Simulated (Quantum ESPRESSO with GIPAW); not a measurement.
# Parts of the ¹⁹F shielding in SrMgF₄

SrMgF₄ (space group Cmc2₁, No. 36). Shieldings were computed by the GIPAW method with PBEsol in Quantum ESPRESSO, after the atoms had been relaxed in the given cell. The method adds up four parts: the currents of the core electrons, of the valence electrons as smooth waves, and two corrections for what these waves miss close to the nucleus, one diamagnetic and one paramagnetic.

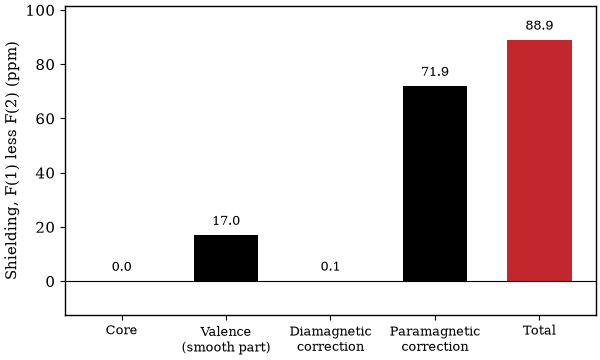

| site | neighbours | core | valence | diamagnetic corr. | paramagnetic corr. | shielding (ppm) |
| --- | --- | --- | --- | --- | --- | --- |
| F(2) | one Mg and three Sr at 2.02 to 2.50 Å | 305.8 | 77.9 | 43.3 | −194.6 | 232.4 |
| F(4) | one Mg and three Sr at 1.96 to 2.91 Å | 305.8 | 83.7 | 43.2 | −169.2 | 263.6 |
| F(3) | two Mg and two Sr at 1.95 to 2.74 Å | 305.8 | 94.1 | 43.3 | −126.0 | 317.2 |
| F(1) | two Mg and one Sr at 1.97 to 2.59 Å | 305.8 | 94.9 | 43.4 | −122.7 | 321.4 |

F(1) is shielded by 88.9 ppm more than F(2). Most of this, 71.9 ppm, comes from the paramagnetic correction. The core part is that of the free atom and so the same on both. Paramagnetic currents need empty states that the field can mix in, so they answer to bonding far more than diamagnetic ones do.

Measured cost of this study's runs, whether or not they are used above (PBEsol, SrMgF4, 12 atoms, k-mesh 4×4×3, cutoff 65 Ry), all on 4 MPI ranks of Arm Neoverse V2, shared host:

| program | run | wall time |
| --- | --- | --- |
| Quantum ESPRESSO's pw.x | SCF | 75 s |
| Quantum ESPRESSO's gipaw.x | NMR shieldings | 24 min |

Each time is that of one step. Some steps read the files of earlier runs, which need not all be listed here.

[This study's Quantum ESPRESSO runs used a patched development version (8.0dev).]
